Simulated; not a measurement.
# Neighbours in SnSe₂O₆, shell by shell

SnSe₂O₆, cubic, space group Pa3̄ (No. 205); a = 8.221 Å. Cell and atoms were relaxed with r²SCAN.

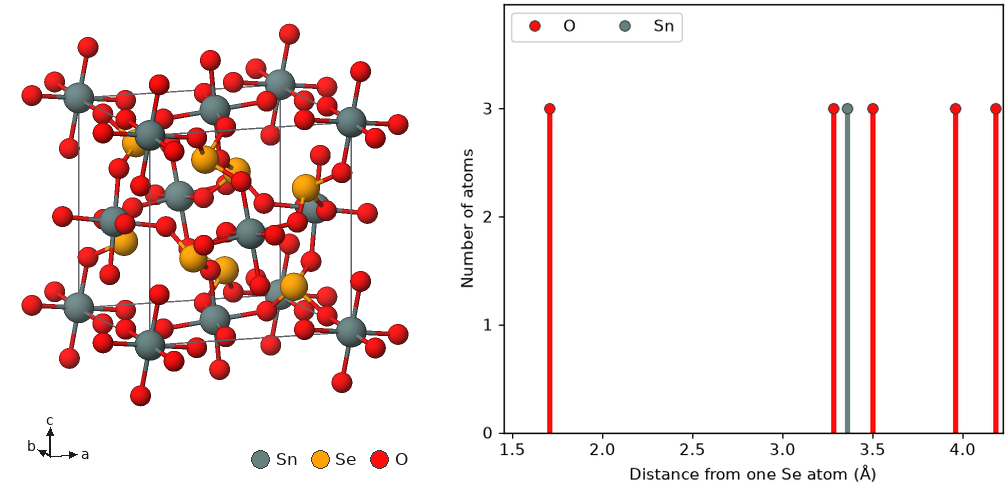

Counting outward from one Se, the atoms come in shells: 3 O at 1.71 Å, 3 O at 3.28 Å, 3 Sn at 3.36 Å and 3 O at 3.50 Å. A pair distribution function has its peaks at these distances, each broadened by the atoms' motion.

| distance (Å) | element | atoms |
| --- | --- | --- |
| 1.706 | O | 3 |
| 3.283 | O | 3 |
| 3.356 | Sn | 3 |
| 3.498 | O | 3 |
| 3.956 | O | 3 |
| 4.178 | O | 3 |

The structure is taken as given: this run doesn't tell whether it is the form that the compound takes at room conditions.

Measured cost: 2.7 min on 4 threads of Arm Neoverse V1, shared host (cell relaxation, r2SCAN, SnSe2O6, 36 atoms, k-mesh 4×4×4, cutoff 500 eV).
